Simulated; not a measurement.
# From PBEsol to G0W0: MoS2 (layers cut from the bulk crystal)

Aim: the quasiparticle gap of MoS2 (layers cut from the bulk crystal), starting from PBEsol.

Main program and level: unnamed code; PBEsol, then G0W0 on it, plane waves, PAW.

## 1. Starting point

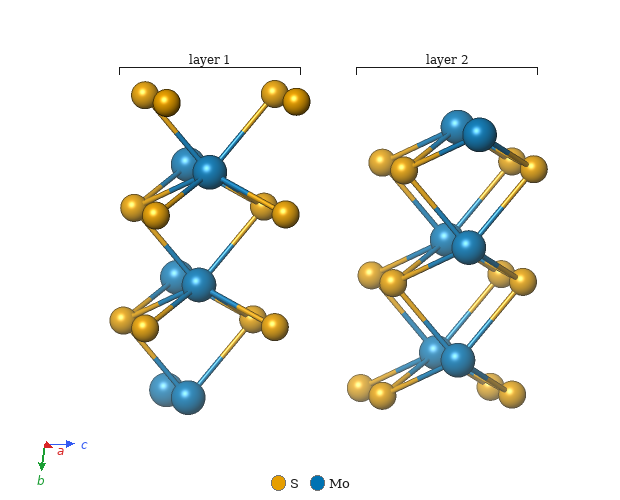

Start, viewed from the side, with the c axis across the page; sulfur orange, molybdenum blue. 2×3×1 cells are drawn. Bonds to atoms that aren't drawn are left out.

The cell holds 6 atoms: 4 S and 2 Mo. Cell: a = 3.160 Å, b = 3.160 Å, c = 45.700 Å, α = 90.0°, β = 90.0°, γ = 120.0°. It derives from MoS2. Regions: layer 1, 3 atoms (2 S and 1 Mo); layer 2, 3 atoms (2 S and 1 Mo). Vacuum lies along c.

The start is a generated structure, not a measured one. At the settings of the band run the largest force is still 0.10 eV/Å. The default PAW set here is soft_2. Its files were made with PBE. The Coulomb interaction is cut off across the vacuum.

## 2. Relaxation

A relaxation at this level of theory: leftover forces would pass straight into the levels.

This step: DFT, PBEsol-D3(BJ), plane waves, PAW.

input.yaml reads:

```yaml
crystal:
  lattice:
    - [3.1599999999, 0.0, 0.0]
    - [-1.58, 2.7366402759, 0.0]
    - [0.0, 0.0, 45.7]
  atoms:
    - { symbol: S, position: [0.75000033, 0.24999967, 0.3990027351] }
    - { symbol: Mo, position: [0.08333367, 0.91666633, 0.4326460645] }
    - { symbol: S, position: [0.75000033, 0.24999967, 0.4664239645] }
    - { symbol: S, position: [0.08333367, 0.91666633, 0.5335760355] }
    - { symbol: Mo, position: [0.416667, 0.583333, 0.5672193649] }
    - { symbol: S, position: [0.08333367, 0.91666633, 0.6009972649] }
  periodic: [true, true, false]
kpoints:
  mp_grid: { grid: [9, 9, 1] }
hamiltonian:
  xc: pbesol
  dispersion: d3bj
scf:
  occupations: { method: fermi_dirac, width: 0.02 }
relax:
  f_tol: 0.01
  max_steps: 100
  cell: {}
output:
  write_density: true
  write_potential: true
  elf: true
  volumetric_format: npy
```

Command:

```bash
> dft run input.yaml --threads 3 --pin off --max-ram 92160MiB --backend cuda --events-out ev --progress --plain --runs-dir out --devices 1 --max-vram 13GiB
```

Numbers of over 12 decimals in the logs are rounded to 6 here.

What it wrote:

```text
GPUs: using 1 of 1 available (devices: 1).
Engine: dft, x86_64-unknown-linux-gnu
Pseudopotentials: kind: paw
Pseudopotential: S, paw, valence charge 6, recommended cutoff 420 eV (normal), S.paw
Pseudopotential: Mo, paw, valence charge 14, recommended cutoff 420 eV (normal), Mo.paw
Functional definition: PBEsol
  exchange = pbesol_x
  correlation = pbesol_c
device memory: the entry about to start is reckoned to put 2.7 GiB on a device that reports 37.7 GiB free (of which the cap on the GPU budget leaves the run 13.0 GiB)
GPU FFT provider: cuFFT
GPU libraries: cuBLAS 13.8.2, cuFFT 12.4.0, cuSOLVER 12.3.4
Crystal: 6 atoms, lattice volume = 395.204 Å³
Basis set: ecut = 420 eV, 7629 PW (Γ), exchange–correlation on 48×48×640 points (8 copies of the dense FFT grid, shifted against one another)
Bands: 32, of which v1, the nominal top of the filled ones, is band 26 counted from 1 (25 counted from 0)
Symmetry: 6 space group operations
Space group: P3m1 (ITA 156), of the structure as read, at distance tolerance 7.3e-5 Å
k-points: 12 of 81 (time reversal used)
Non-local potential: S, projectors of the file, l = 0: 2, l = 1: 2, l = 2: 2
Non-local potential: Mo, projectors of the file, l = 0: 3, l = 1: 2, l = 2: 2, l = 3: 1
PAW form: soft (Blöchl's): semilocal exchange-correlation on the pseudo side does not see the compensation charge
PAW frozen core: S, regenerated for the run's functional, and the local potential with it (the file was generated under x = pbe(κ = 0.804, μ = 0.219515), c = pbe(β = 0.066725))
PAW frozen core: Mo, regenerated for the run's functional, and the local potential with it (the file was generated under x = pbe(κ = 0.804, μ = 0.219515), c = pbe(β = 0.066725))
PAW one-centre angular grid: S, 110 points (default); XC on 64 Gauss nodes
PAW one-centre angular grid: Mo, 590 points (default); XC on 64 Gauss nodes
Initial density: superposition of atomic densities (neutral atoms: chi_scale 0, normalization atom), corrected by the library's trained network
Initial wavefunctions: pseudopotential atomic-orbital guess
GPU buffer pool allocated for 184320 grid points (all kernels)
GPU transforms: local potential and band sums: pruned to the plane-wave sphere, on 24×24×320
Functional: x = pbesol(κ = 0.804, μ = 0.123457), c = pbesol(β = 0.046)
SCF iter   1: F=—  HF=-13342.116377 eV  |F-HF|=—  |Δ(HF+E_count)|=         —  Δρ=3.76e-3  dr2=9.88e-2  ethr=1.77e-3  ⟨swp⟩=16.5  Hψ=3155  notcnv=0
preconditioner: auto → Resta (q_TF=auto, 1.946 Å⁻¹)  ε∞=3.1  [insulator: Δε(μ)=1.073 eV  Ē_g=7.818 eV  σ=0.020 eV  W_gap=1.00  n_scr=28 (ndim 8)  ℏωp=11.2 eV  f_vac=0.717  D(μ)=0.00/eV (n_scr^D=0)  ε∞_Penn≈3.1  vacuum switching on, ρ_ref=4.4e-3 e/Å³]
SCF iter   2: F=—  HF=-13342.123722 eV  |F-HF|=—  |Δ(HF+E_count)|=   7.35e-3  Δρ=2.58e-3  dr2=8.65e-2  ethr=1.90e-4  ⟨swp⟩=4.8  Hψ=1029  notcnv=0
SCF iter   3: F=—  HF=-13342.115472 eV  |F-HF|=—  |Δ(HF+E_count)|=   8.25e-3  Δρ=1.44e-3  dr2=3.56e-3  ethr=1.66e-4  ⟨swp⟩=2.8  Hψ=613  notcnv=0
SCF iter   4: F=—  HF=-13342.119448 eV  |F-HF|=—  |Δ(HF+E_count)|=   3.98e-3  Δρ=7.92e-4  dr2=5.80e-3  ethr=6.86e-6  ⟨swp⟩=3.5  Hψ=994  notcnv=0
SCF iter   5: F=—  HF=-13342.118767 eV  |F-HF|=—  |Δ(HF+E_count)|=   6.81e-4  Δρ=2.56e-4  dr2=5.39e-4  ethr=6.86e-6  ⟨swp⟩=2.8  Hψ=657  notcnv=0
SCF iter   6: F=—  HF=-13342.118754 eV  |F-HF|=—  |Δ(HF+E_count)|=   1.39e-5  Δρ=1.33e-4  dr2=1.48e-4  ethr=1.04e-6  ⟨swp⟩=3.1  Hψ=861  notcnv=0
SCF iter   7: F=—  HF=-13342.118737 eV  |F-HF|=—  |Δ(HF+E_count)|=   1.62e-5  Δρ=7.35e-5  dr2=4.68e-5  ethr=2.85e-7  ⟨swp⟩=2.1  Hψ=566  notcnv=0
SCF iter   8: F=—  HF=-13342.118766 eV  |F-HF|=—  |Δ(HF+E_count)|=   2.90e-5  Δρ=1.28e-5  dr2=4.48e-6  ethr=9.00e-8  ⟨swp⟩=3.3  Hψ=783  notcnv=0
SCF iter   9: F=—  HF=-13342.118766 eV  |F-HF|=—  |Δ(HF+E_count)|=   2.79e-7  Δρ=1.27e-5  dr2=1.35e-6  ethr=8.61e-9  ⟨swp⟩=2.9  Hψ=662  notcnv=0
SCF iter  10: F=—  HF=-13342.118766 eV  |F-HF|=—  |Δ(HF+E_count)|=   2.12e-7  Δρ=4.04e-6  dr2=1.94e-7  ethr=2.59e-9  ⟨swp⟩=3.1  Hψ=798  notcnv=0
SCF iter  11: F=-13342.118766 eV  HF=-13342.118766 eV  |F-HF|=8.31e-8  |Δ(HF+E_count)|=   1.11e-8  Δρ=3.11e-6  dr2=9.25e-8  ethr=1.92e-10  ⟨swp⟩=15.3  Hψ=3973  notcnv=0
SCF 1 converged in 11 iterations: F = -13342.118766 eV  dr2 = 9.25e-8
  greatest PAW one-centre occupation: 0.999 electrons in one spin orbital (limit 2), on the Mo atom at site 1 (counted from 0), in its partial waves of l = 0
relax step   1: F+E_penalty+E_count = -13342.11876576 eV  Δ(F+E_penalty+E_count) = +0.000e0 eV  max|allowed force component| = 2.951e-1 eV/Å  Δτ_max = 0.0000 Å  P = -4.485 N/m  Ω = 395.204 Å³  fix = [c, alpha, beta]  reactions: c -0.000 N/m  (11 SCF iters, dr2 threshold 1.00e-7 eV, accepted)
[...]
relax step   2: F+E_penalty+E_count = -13342.16110164 eV  Δ(F+E_penalty+E_count) = -4.234e-2 eV  max|allowed force component| = 4.285e-1 eV/Å  Δτ_max = 0.1933 Å  P = +2.308 N/m  Ω = 376.061 Å³  energy of the carried Pulay correction = +4.263e-4 eV  fix = [c, alpha, beta]  reactions: c +0.000 N/m  (10 SCF iters, dr2 threshold 6.00e-7 eV, accepted)
[...]
relax step   3: F+E_penalty+E_count = -13342.19841570 eV  Δ(F+E_penalty+E_count) = -3.731e-2 eV  max|allowed force component| = 2.561e-2 eV/Å  Δτ_max = 0.0450 Å  P = -0.166 N/m  Ω = 384.313 Å³  energy of the carried Pulay correction = +2.399e-4 eV  fix = [c, alpha, beta]  reactions: c -0.000 N/m  (9 SCF iters, dr2 threshold 6.00e-7 eV, accepted)
[...]
relax step   4: F+E_penalty+E_count = -13342.19873887 eV  Δ(F+E_penalty+E_count) = -3.232e-4 eV  max|allowed force component| = 1.278e-2 eV/Å  Δτ_max = 0.0283 Å  P = -0.002 N/m  Ω = 384.353 Å³  energy of the carried Pulay correction = +2.391e-4 eV  fix = [c, alpha, beta]  reactions: c -0.000 N/m  (10 SCF iters, dr2 threshold 4.10e-8 eV, accepted)
[...]
relax step   5: F+E_penalty+E_count = -13342.19888579 eV  Δ(F+E_penalty+E_count) = -1.469e-4 eV  max|allowed force component| = 4.330e-3 eV/Å  Δτ_max = 0.0098 Å  P = +0.020 N/m  Ω = 384.259 Å³  energy of the carried Pulay correction = +2.412e-4 eV  fix = [c, alpha, beta]  reactions: c +0.000 N/m  (10 SCF iters, dr2 threshold 1.02e-8 eV, accepted)
[...]
relax step   6: F+E_penalty+E_count = -13342.19865280 eV  Δ(F+E_penalty+E_count) = +2.330e-4 eV  max|allowed force component| = 4.380e-3 eV/Å  Δτ_max = 0.0000 Å  P = +0.020 N/m  Ω = 384.259 Å³  fix = [c, alpha, beta]  reactions: c +0.000 N/m  stress off target by 2.00e-2 N/m on what of the cell is left free  SCF on the basis re-selected at this cell (its energy is not comparable with the rows above)  (8 SCF iters)
basis re-selected at this cell: Δ(F+E_penalty+E_count) = +2.330e-4 eV, ΔP = -0.000 N/m vs the last step (what re-selecting the basis moved, of the pressure what is left beyond the Pulay correction that the steps carried, after the strain that the cell walked since its last selection, with what the two solves' SCF thresholds leave and, on support functions, any second-order correction that the steps lacked; it is no m [...]
SCF converged after 8 iterations
Free energy (F): -13342.198653 eV
Harris-Foulkes:  -13342.198653 eV  (|F-HF|=1.89e-10)
Internal energy: -13342.198653 eV  (E = F + TS)
E sigma→0 (E₀):  -13342.198653 eV
Fermi energy:    -4.712897 eV
--- Per-component energies (eV) ---
  E_band       = -1154.578891
  E_kinetic    = 1316.570455
  E_local      = -230719.880048  (includes V_loc(G=0)·N_el)
  E_nonlocal   = 403.139441
  E_hartree    = 114483.255087
  E_xc         = -752.920615
  E_vxc        = -811.201657  (∫ρ·V_xc dr)
  E_paw        = -8624.024030  (= ΣΔE_a)
  E_vpaw       = -309.717179  (= ΣTr[D̂ρ^β])
  E_aug_tail   = 0.000065  (compensation charges beyond the density's cutoff)
  E_ewald      = 110552.935860
  E_disp       = -1.941264  (pairwise vdW)
  E_core_change = 0.666396  (= ΣΔE_core)
  E_smearing   = -0.000000  (= −TS)
  E_closure    = -0.000000  (closes the sum)
  Σ components = -13342.198653   (vs F -13342.198653, Δ=0.00e0)
--- Forces (eV/Å), atoms counted from 1 ---
  atom   1  S      0.00000000     0.00000000    -0.00299332
  atom   2  Mo    -0.00000000     0.00000000     0.00081830
  atom   3  S     -0.00000000     0.00000000     0.00213794
  atom   4  S      0.00000000    -0.00000000    -0.00437991
  atom   5  Mo    -0.00000000    -0.00000000     0.00376807
  atom   6  S      0.00000000     0.00000000     0.00064909
  max |Σ_I F_I| component: 1.69e-7 eV/Å
--- 2D stress c σ (N/m, compression-positive) ---
        0.019974      -0.000000       0.000000
       -0.000000       0.019974       0.000000
        0.000000       0.000000       0.000000
  P = ½ c Tr σ = 0.0200 N/m
--- Band table (eV; the first three rows and the last of 12) ---
  k-point 0: bands = [... 22 lower, -7.3258, -7.1940, -6.3161, -5.2193, -3.1083, -3.1083, -2.9708, -2.9708, ... 2 higher]
  k-point 1: bands = [... 22 lower, -7.2448, -6.7743, -6.3383, -5.5757, -3.2865, -3.2612, -3.1606, -3.1112, ... 2 higher]
  k-point 2: bands = [... 22 lower, -7.4616, -6.9575, -6.6865, -6.4544, -3.9054, -3.5047, -3.4570, -3.2543, ... 2 higher]
  k-point 11: bands = [... 22 lower, -8.2939, -8.0266, -6.0087, -5.8765, -4.1066, -4.0040, -3.0630, -3.0041, ... 2 higher]
--- Relaxed structure (5 steps of the walk, 5 accepted, 1 SCFs on fresh bases) ---
  F+E_penalty+E_count = -13342.19865280 eV   max|allowed force component| = 4.380e-3 eV/Å   (the final SCF, on the basis selected at the relaxed cell)
  cell:  # Å, volume = 384.2587 Å³
    - [3.115935, 2.8464942959909187e-11, 0]
    - [-1.557968, 2.698479, 0]
    - [0, 0, 45.7]
  atoms:
    - { symbol: S, position: [0.750000, 0.25, 0.402226] }
    - { symbol: Mo, position: [0.083333, 0.916667, 0.436417] }
    - { symbol: S, position: [0.750000, 0.25, 0.470591] }
    - { symbol: S, position: [0.083333, 0.916667, 0.529386] }
    - { symbol: Mo, position: [0.416667, 0.583333, 0.563508] }
    - { symbol: S, position: [0.083333, 0.916667, 0.597737] }
```

Elapsed: 21 s, on 1 × NVIDIA H100 80GB HBM3 (shared by 6 runs) with 3 threads of AMD EPYC 7R13 (Zen 3), shared host; peak memory 1 GiB; 17 s of CPU time.

Relaxation path:

```
step  energy less that of the first step (eV)  largest force component (eV/Å)  volume (Å³)
   1                                   0.0000                          0.2951       395.20
   2                                  -0.0423                          0.4285       376.06
   3                                  -0.0796                          0.0256       384.31
   4                                  -0.0800                          0.0128       384.35
   5                                  -0.0801                          0.0043       384.26
  6*                                  -0.0799                          0.0044       384.26
```

Relaxation steps marked * repeat the geometry before them on a plane-wave basis chosen anew for their cell, so energy and pressure can jump there.

The run keeps the 6 symmetry operations that it works with, so distortions that break them were not tested.

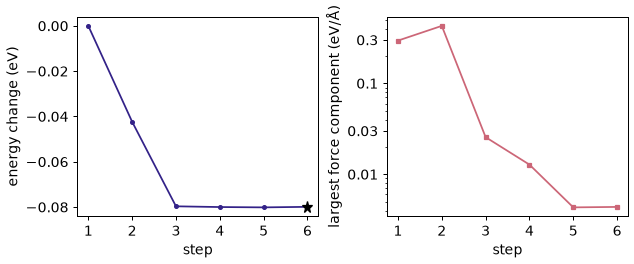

Energy and largest force along the relaxation. Stars mark steps on a basis chosen anew.

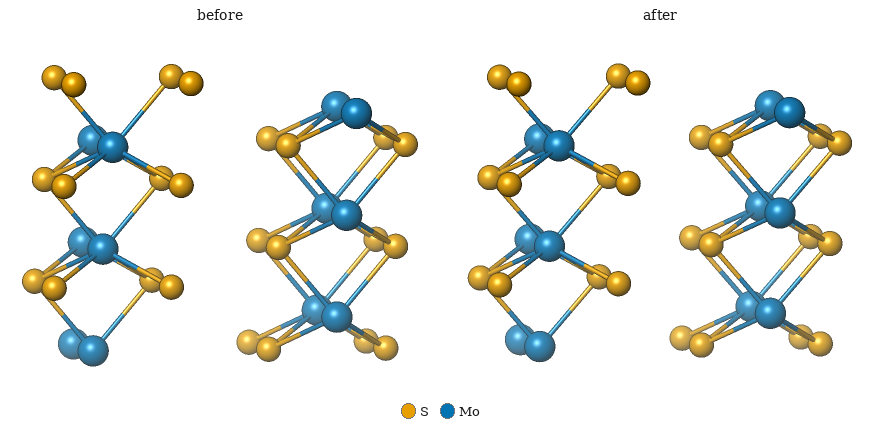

The structure before and after the relaxation, drawn at the same scale. Bonds to atoms that aren't drawn are left out.

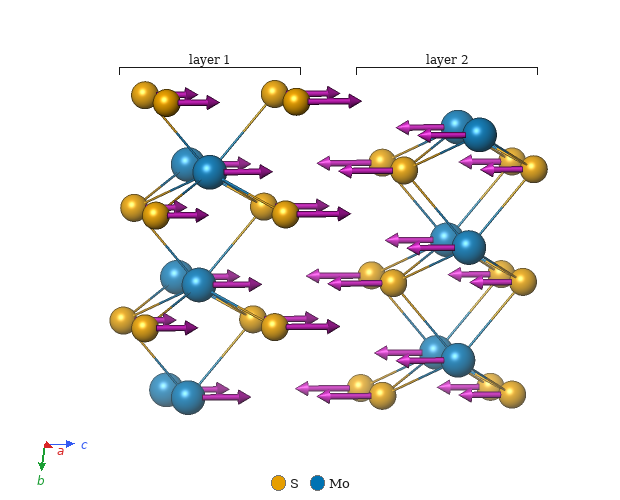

Displacements in the relaxation, exaggerated, measured against the changing cell; the longest in the cell stands for 0.19 Å. Bonds to atoms that aren't drawn are left out. 2×3×1 cells are drawn.

| cell as run | before | after | change |
| --- | --- | --- | --- |
| a (Å) | 3.160 | 3.116 | -1.4 % |
| b (Å) | 3.160 | 3.116 | -1.4 % |

The atoms that moved most (Å, along periodic axes as changes of fractional coordinates times the final cell, across vacuum about the mean position):

| atom | dx | dy | dz | length |
| --- | --- | --- | --- | --- |
| S4 | 0.000 | 0.000 | -0.191 | 0.191 |
| S3 | 0.000 | 0.000 | 0.190 | 0.190 |
| Mo2 | 0.000 | 0.000 | 0.172 | 0.172 |
| Mo5 | 0.000 | 0.000 | -0.170 | 0.170 |
| S6 | 0.000 | 0.000 | -0.149 | 0.149 |
| S1 | 0.000 | 0.000 | 0.147 | 0.147 |

The relaxed structure:

```xyz
6
Lattice="3.1159 0.0000 0.0000 -1.5580 2.6985 0.0000 0.0000 0.0000 45.7000" Properties=species:S:1:pos:R:3
S     1.9475    0.6746   18.3817
Mo   -1.1685    2.4736   19.9443
S     1.9475    0.6746   21.5060
S    -1.1685    2.4736   24.1929
Mo    0.3895    1.5741   25.7523
S    -1.1685    2.4736   27.3166
```

## 3. Bands along the symmetry lines

Levels along a band path, at the cheap level, show where the edges lie and whether the meshes to come will hold them.

This step: DFT, PBEsol, plane waves, PAW.

The cell differs from the one that the last finished run ended in (c 45.700 → 41.100 Å).

input.yaml reads:

```yaml
crystal:
  lattice:
    - [3.1159354134, 0.0, 0.0]
    - [-1.5579677067, 2.6984792245, 0.0]
    - [0.0, 0.0, 41.1]
  atoms:
    - { symbol: S, position: [0.75, 0.25, 0.3913035807] }
    - { symbol: Mo, position: [0.0833333333, 0.9166666667, 0.4293211698] }
    - { symbol: S, position: [0.75, 0.25, 0.4673199411] }
    - { symbol: S, position: [0.0833333333, 0.9166666667, 0.5326951637] }
    - { symbol: Mo, position: [0.4166666667, 0.5833333333, 0.5706364349] }
    - { symbol: S, position: [0.0833333333, 0.9166666667, 0.6086964193] }
  periodic: [true, true, false]
kpoints:
  mp_grid: { grid: [9, 9, 1] }
  band_path:
    path:
      - [0, 0, 0]
      - [0.5, 0, 0]
      - [0.3333333333333, 0.3333333333333, 0]
      - [0, 0, 0]
    npoints: 10
hamiltonian:
  xc: pbesol
scf:
  occupations: { method: fermi_dirac, width: 0.02 }
  n_extra_bands: 6
output:
  eigenvalues: true
  forces: true
  stress: true
  write_density: true
  write_potential: true
  elf: true
  volumetric_format: npy
```

What it wrote:

```text
[...]
GPUs: using 1 of 1 available (devices: 1).
[...]
GPU FFT provider: cuFFT
GPU libraries: cuBLAS 13.8.2, cuFFT 12.4.0, cuSOLVER 12.3.4
Crystal: 6 atoms, lattice volume = 345.581 Å³
Basis set: ecut = 420 eV, 6701 PW (Γ), exchange–correlation on 48×48×576 points (8 copies of the dense FFT grid, shifted against one another)
Bands: 32, of which v1, the nominal top of the filled ones, is band 26 counted from 1 (25 counted from 0)
Symmetry: 6 space group operations
[...]
k-points: 12 of 81 (time reversal used)
[...]
GPU buffer pool allocated for 165888 grid points (all kernels)
[...]
SCF iter   1: F=—  HF=-13340.256345 eV  |F-HF|=—  |Δ(HF+E_count)|=         —  Δρ=4.00e-3  dr2=1.22e-1  ethr=1.77e-3  ⟨swp⟩=15.8  Hψ=3171  notcnv=0
[...]
SCF iter  11: F=-13340.257385 eV  HF=-13340.257385 eV  |F-HF|=3.11e-8  |Δ(HF+E_count)|=   3.69e-8  Δρ=2.00e-6  dr2=4.40e-8  ethr=1.92e-10  ⟨swp⟩=24.8  Hψ=6011  notcnv=0
SCF 1 converged in 11 iterations: F = -13340.257385 eV  dr2 = 4.40e-8
[...]
NSCF: frozen V_eff on 31 k-points
WARN: The output density's exchange-correlation potential varies sharply where the density is thin. Do not read a vacuum level from v_tot or v_xc, or from such a field of the output density. On a cell that repeats whose density bears no net charge and no dipole along the vacuum's axis use v_es (v_loc + v_h of the components); under efield.dipole_correction with no amplitude use v_es + v_field, which holds any externa [...]
SCF converged after 11 iterations
Free energy (F): -13340.257385 eV
[...]
Internal energy: -13340.257385 eV  (E = F + TS)
E sigma→0 (E₀):  -13340.257385 eV
Fermi energy:    -4.713171 eV
[...]
--- Forces (eV/Å), atoms counted from 1 ---
  atom   1  S     -0.00000000     0.00000000    -0.07991019
  atom   2  Mo     0.00000000     0.00000000    -0.09775701
  atom   3  S      0.00000000     0.00000000    -0.03317265
  atom   4  S      0.00000000     0.00000000     0.03182020
  atom   5  Mo     0.00000000     0.00000000     0.10147568
  atom   6  S      0.00000000     0.00000000     0.07758822
  max |Σ_I F_I| component: 4.43e-5 eV/Å
--- 2D stress c σ (N/m, compression-positive) ---
        3.817437       0.000000       0.000000
        0.000000       3.817437       0.000000
        0.000000       0.000000       0.000000
  P = ½ c Tr σ = 3.8174 N/m
--- Band table (eV; the first three rows and the last of 12) ---
  k-point 0: bands = [... 22 lower, -7.3261, -7.1943, -6.3164, -5.2196, -3.1086, -3.1086, -2.9711, -2.9711, ... 2 higher]
  k-point 1: bands = [... 22 lower, -7.2451, -6.7746, -6.3386, -5.5760, -3.2867, -3.2615, -3.1609, -3.1114, ... 2 higher]
  k-point 2: bands = [... 22 lower, -7.4619, -6.9578, -6.6868, -6.4547, -3.9056, -3.5050, -3.4573, -3.2546, ... 2 higher]
  k-point 11: bands = [... 22 lower, -8.2942, -8.0269, -6.0089, -5.8768, -4.1069, -4.0043, -3.0633, -3.0045, ... 2 higher]
```

Elapsed: 12 s, on 1 × NVIDIA H100 80GB HBM3 (shared by 6 runs) with 3 threads; peak memory 1 GiB.

This step gave:

- filled bands: 26
- gap: 0.9922 eV
- valence top at: Γ
- conduction bottom at: k = (0.167, 0.167, 0.000)
- least direct gap: 1.770 eV
- cell height: 41.10 Å
- thickness between outer atoms: 8.935 Å
- ionisation potential (top face): 5.278 eV
- electron affinity (top face): 4.286 eV

The gap is indirect, with the least direct gap 0.78 eV higher.

Electronic bands along the path, in eV, zero at the top of the highest nominally filled band:

```csv
point,band 23,band 24,band 25,band 26,band 27,band 28,band 29,band 30
Γ,-2.11,-1.97,-1.10,0.00,2.11,2.11,2.25,2.25
M,-1.70,-1.50,-1.47,-1.34,1.70,1.82,2.14,2.35
K,-3.07,-2.81,-0.79,-0.66,1.11,1.22,2.16,2.22
Γ,-2.11,-1.97,-1.10,0.00,2.11,2.11,2.25,2.25
```

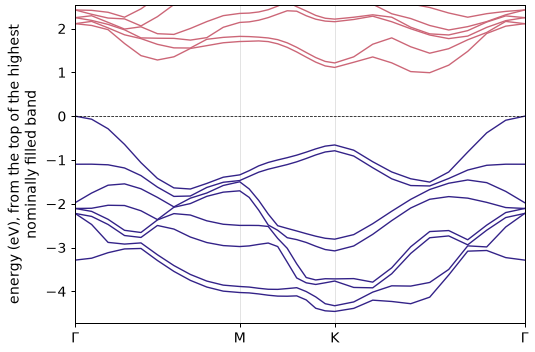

Electronic bands along the path; lines of filled and empty bands in two colours.

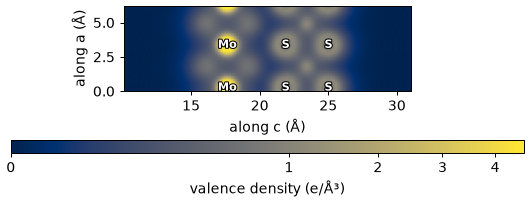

Valence density in the ca plane at fractional y = 0.917, with atoms of Mo and S within 0.2 Å of it. It is the smooth field of the valence electrons, not physical close to the nuclei. The colour scale is stretched toward low values. The far vacuum is left out of the map.

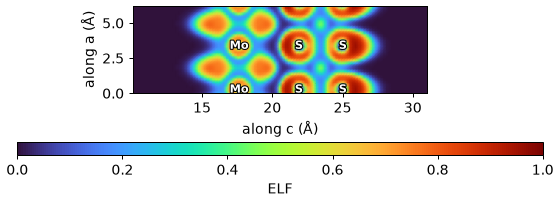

ELF in the ca plane at fractional y = 0.917, with atoms of Mo and S within 0.2 Å of it. It is the smooth field of the valence electrons, not physical close to the nuclei. The far vacuum is left out of the map.

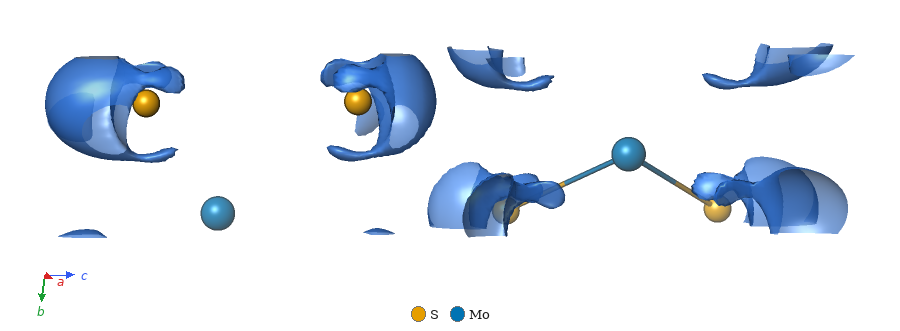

Surface of ELF = 0.85. Bonds to atoms that aren't drawn are left out.

(Part 1 of 2 ends here.)

[Paths, hosts, dates, memory and timing lines, banners, echoed tables and standing remarks are left out of the program output.]

[Logs are printed without paths, hosts, clocks, repeated set-up lines and the standing remarks that a program may print on its own settings, such as how far it seeks lower states.]

[Runs of the session that timed out or met a known fault of the program may be left out.]

[Cells called generated may have been cut or substituted from an entry of the Crystallography Open Database or the Materials Project.]

[Hosts, paths, dates, database ids (printed as entryN), source tags and the programs' standing remarks are cut or masked in the printed files.]
